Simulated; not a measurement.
## Run report: NaCl, single-point calculation

System: NaCl (Pm-3m, 2 atoms in the cell).
Method: DFT PBE, scalar-relativistic, plane waves, PAW, no spin polarisation.

The structure derives from a Materials Project entry. It belongs to a series of runs on one base structure; here: input drawn at random. Figures and captions count atoms from 1; the log counts them from 0 in places.

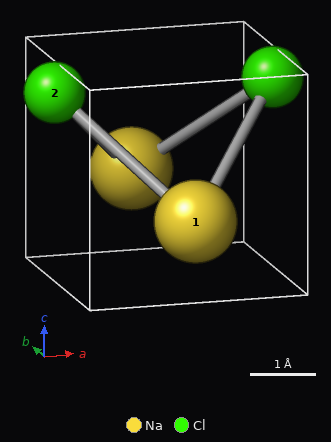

*The input geometry (ball-and-stick view of the cell of the calculation, seen slightly off an axis; atoms are numbered from 1 in the order of the input).*

Near neighbours in the crystal (not all of them lie inside the picture): Na has 8 Cl at 3.03 Å; Cl has 8 Na at 3.03 Å.

**Key numbers**

```tsv
quantity	value
outcome	converged
space group (tolerance 0.01 Å)	Pm-3m (221)
electrons treated	16
free energy	−2569.2366 eV
Fermi energy	4.341 eV
pressure	0.21 GPa
largest force (length of the vector)	under 0.001 eV/Å
hardware	1 thread of an x86-64 CPU, shared host
wall time	2 s
peak memory	0.27 GiB
```

**Input file**
```yaml
crystal:
  lattice:
    - [3.50219, 0.0, 0.0]
    - [0.0, 3.50219, 0.0]
    - [0.0, 0.0, 3.50219]
  atoms:
    - { symbol: Na, position: [0.486, 0.002, 0.369] }
    - { symbol: Cl, position: [0.986, 0.502, 0.869] }
basis: {}
kpoints:
  mp_grid: { grid: [4, 4, 4] }
hamiltonian:
  xc: pbe
scf:
  occupations: { method: gaussian, width: 0.1 }
output:
  forces: true
  stress: true
  eigenvalues: false
```

Launched with:
```bash
dft run input.yaml --threads 1 --pin off --max-ram 1331MiB --backend cpu --events-out ev --progress --plain --runs-dir out
```

**What the program printed**
```
settings of this run that can trade accuracy for cost: output.eigenvalues: false. Do not mix this run's numbers with those of runs without the same settings; the input reference describes each key
Engine: dft, x86_64-unknown-linux-gnu
Pseudopotentials: kind: paw
Pseudopotential: Na, paw, valence charge 9, recommended cutoff 420 eV (normal), Na.paw
Pseudopotential: Cl, paw, valence charge 7, recommended cutoff 420 eV (normal), Cl.paw
Functional definition: PBE
  parameter kappa = 0.804
  parameter beta = 0.06672455060314922
  exchange = pbe_x(kappa = kappa, mu = beta*pi^2/3)
  correlation = pbe_c(beta = beta)
Crystal: 2 atoms, lattice volume = 42.956 Å³
Basis set: ecut = 420 eV, 847 PW (Γ), exchange–correlation on 48×48×48 points (8 copies of the dense FFT grid, shifted against one another)
Bands: 12, of which v1, the nominal top of the filled ones, is band 8 counted from 1 (7 counted from 0)
Symmetry: 48 space group operations
Space group: Pm-3m (ITA 221), of the structure as read, at distance tolerance 3.5e-5 Å
k-points: 10 of 64
Non-local potential: Na, projectors of the file, l = 0: 3, l = 1: 2, l = 2: 1
Non-local potential: Cl, projectors of the file, l = 0: 2, l = 1: 2, l = 2: 2
PAW form: soft (Blöchl's): semilocal exchange-correlation on the pseudo side does not see the compensation charge
PAW one-centre angular grid: Na, 110 points (default); XC on 64 Gauss nodes
PAW one-centre angular grid: Cl, 110 points (default); XC on 64 Gauss nodes
Initial density: superposition of atomic densities (neutral atoms: chi_scale 0, normalization atom), corrected by the library's trained network
Initial wavefunctions: pseudopotential atomic-orbital guess
Functional: x = pbe(κ = 0.804, μ = 0.2195149727645171), c = pbe(β = 0.06672455060314922)
SCF iter   1: F=—  HF=-2569.236620 eV  |F-HF|=—  |Δ(HF+E_count)|=         —  Δρ=9.61e-4  dr2=6.52e-4  ethr=1.77e-3  ⟨swp⟩=5.1  Hψ=684  notcnv=0
preconditioner: auto → none  [insulator: Δε(μ)=3.962 eV  Ē_g=13.433 eV  σ=0.100 eV  W_gap=1.00  n_scr=6 (ndim 8)  ℏωp=16.0 eV  f_vac=0.011  D(μ)=0.00/eV (n_scr^D=0)  ε∞_Penn≈2.4]
SCF iter   2: F=—  HF=-2569.236895 eV  |F-HF|=—  |Δ(HF+E_count)|=   2.74e-4  Δρ=1.15e-3  dr2=8.46e-4  ethr=4.07e-6  ⟨swp⟩=2.0  Hψ=269  notcnv=0
SCF iter   3: F=—  HF=-2569.236662 eV  |F-HF|=—  |Δ(HF+E_count)|=   2.33e-4  Δρ=5.60e-4  dr2=2.03e-4  ethr=4.07e-6  ⟨swp⟩=1.8  Hψ=144  notcnv=0
SCF iter   4: F=—  HF=-2569.236590 eV  |F-HF|=—  |Δ(HF+E_count)|=   7.18e-5  Δρ=5.53e-5  dr2=1.72e-6  ethr=1.27e-6  ⟨swp⟩=2.0  Hψ=151  notcnv=0
SCF iter   5: F=—  HF=-2569.236584 eV  |F-HF|=—  |Δ(HF+E_count)|=   6.14e-6  Δρ=2.85e-5  dr2=5.42e-7  ethr=1.07e-8  ⟨swp⟩=2.0  Hψ=160  notcnv=0
SCF iter   6: F=—  HF=-2569.236584 eV  |F-HF|=—  |Δ(HF+E_count)|=   1.43e-7  Δρ=1.47e-5  dr2=1.45e-7  ethr=3.39e-9  ⟨swp⟩=1.3  Hψ=130  notcnv=0
SCF iter   7: F=-2569.236583 eV  HF=-2569.236583 eV  |F-HF|=3.11e-8  |Δ(HF+E_count)|=   3.60e-8  Δρ=7.73e-6  dr2=4.17e-8  ethr=6.25e-10  ⟨swp⟩=4.0  Hψ=345  notcnv=0
SCF 1 converged in 7 iterations: F = -2569.236583 eV  dr2 = 4.17e-8
  greatest PAW one-centre occupation: 0.999 electrons in one spin orbital (limit 2), on the Na atom at site 0 (counted from 0), in its partial waves of l = 0
```

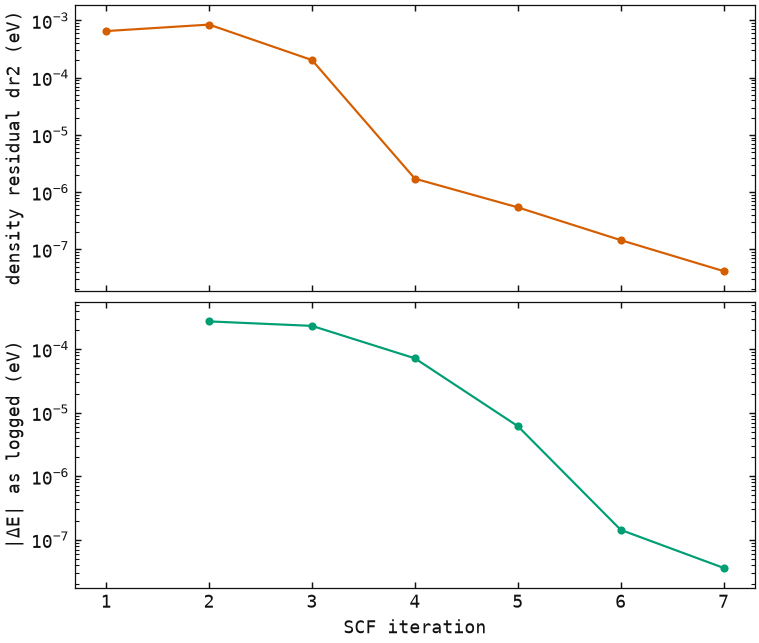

*Convergence of the self-consistent field: density residual dr2 and size of the energy change against the SCF iteration.*

The residual falls almost steadily, with no more than small rises.

```
SCF converged after 7 iterations
Free energy (F): -2569.236583 eV
Harris-Foulkes:  -2569.236583 eV  (|F-HF|=3.11e-8)
Internal energy: -2569.236583 eV  (E = F + TS)
E sigma→0 (E₀):  -2569.236583 eV
Fermi energy:    4.340662 eV
--- Per-component energies (eV) ---
  E_band       = -229.339335
  E_kinetic    = 282.876389
  E_local      = -1474.499278  (includes V_loc(G=0)·N_el)
  E_nonlocal   = 143.440208
  E_hartree    = 514.492190
  E_xc         = -147.031281
  E_vxc        = -173.327196  (∫ρ·V_xc dr)
  E_paw        = -922.506902  (= ΣΔE_a)
  E_vpaw       = -36.811722  (= ΣTr[D̂ρ^β])
  E_aug_tail   = 0.000061  (compensation charges beyond the density's cutoff)
  E_ewald      = -966.007972
  E_smearing   = -0.000000  (= −TS)
  E_closure    = 0.000000  (closes the sum)
  Σ components = -2569.236583   (vs F -2569.236583, Δ=0.00e0)
--- Forces (eV/Å), atoms counted from 1 ---
  atom   1  Na    -0.00000000     0.00000000     0.00000000
  atom   2  Cl     0.00000000    -0.00000000     0.00000000
  max |Σ_I F_I| component: 1.86e-24 eV/Å
--- Stress (GPa, compression-positive) ---
        0.207692       0.000000       0.000000
        0.000000       0.207692       0.000000
        0.000000       0.000000       0.207692
  P = ⅓ Tr σ = 0.2077 GPa (2.077 kbar)
settings of this run that can trade accuracy for cost: output.eigenvalues: false. Do not mix this run's numbers with those of runs without the same settings; the input reference describes each key
```
